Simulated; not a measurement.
# Unfolded bands of Cu₃SbS₄

Cu₃SbS₄ in the tetragonal space group I4̄2m, with a = 5.391 Å and c = 10.763 Å. Its primitive cell is four times as large as that of a simpler lattice with two atoms a cell, if the elements that take turns on its sites are counted as one. Each dot is a state; its area is the share of a small-cell state that it holds at that k. Taken from an LDA calculation by the program (a plane-wave cutoff of 420 eV and 6 × 6 × 6 k-points). Zero is the Fermi level. Labels are those of the small cell's zone, taken as ideal.

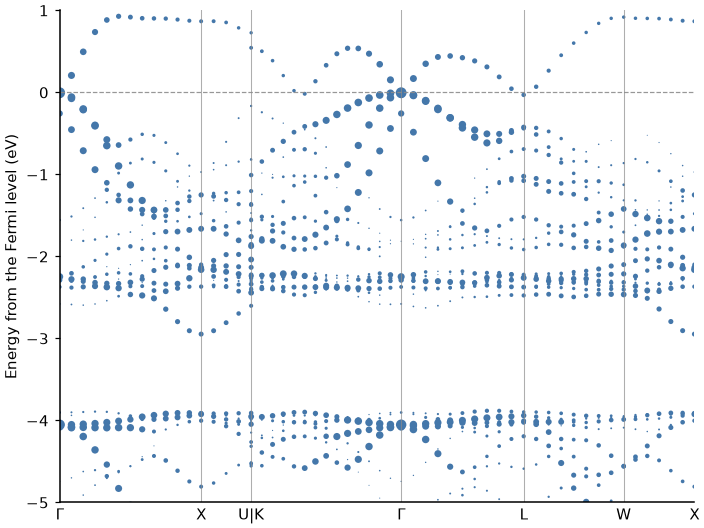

Between −5.0 eV and the Fermi level, 11 % of the weight lies in levels that hold at least 0.8 of a state (levels at one energy counted together), and 63 % in levels under half. Levels that share a state thus hold most of the filled weight in this range. Deeper bands aren't counted, and may be mixed less or more.

**Why are some of the bands faint?** The true cell is four times as large, so four wave vectors of the small cell fold onto one, and the order mixes their states. A state's shares over them add up to one. A state that is faint here has its weight at the others.

Counted by oxidation states this would be a semiconductor: LDA makes gaps too small and may have closed this one, or nearly so. At this cell the functional itself gives a pressure of −4 GPa. The run has no spin–orbit coupling, which matters for Sb.

Cost of the run (SCF, states at listed k-points, bands and DOS, LDA, Cu3SbS4, 8 atoms, k-mesh 6×6×6, cutoff 420 eV, dense mesh 10×10×10): 1.7 min of wall time on 2 threads of Arm Neoverse V2, shared host.
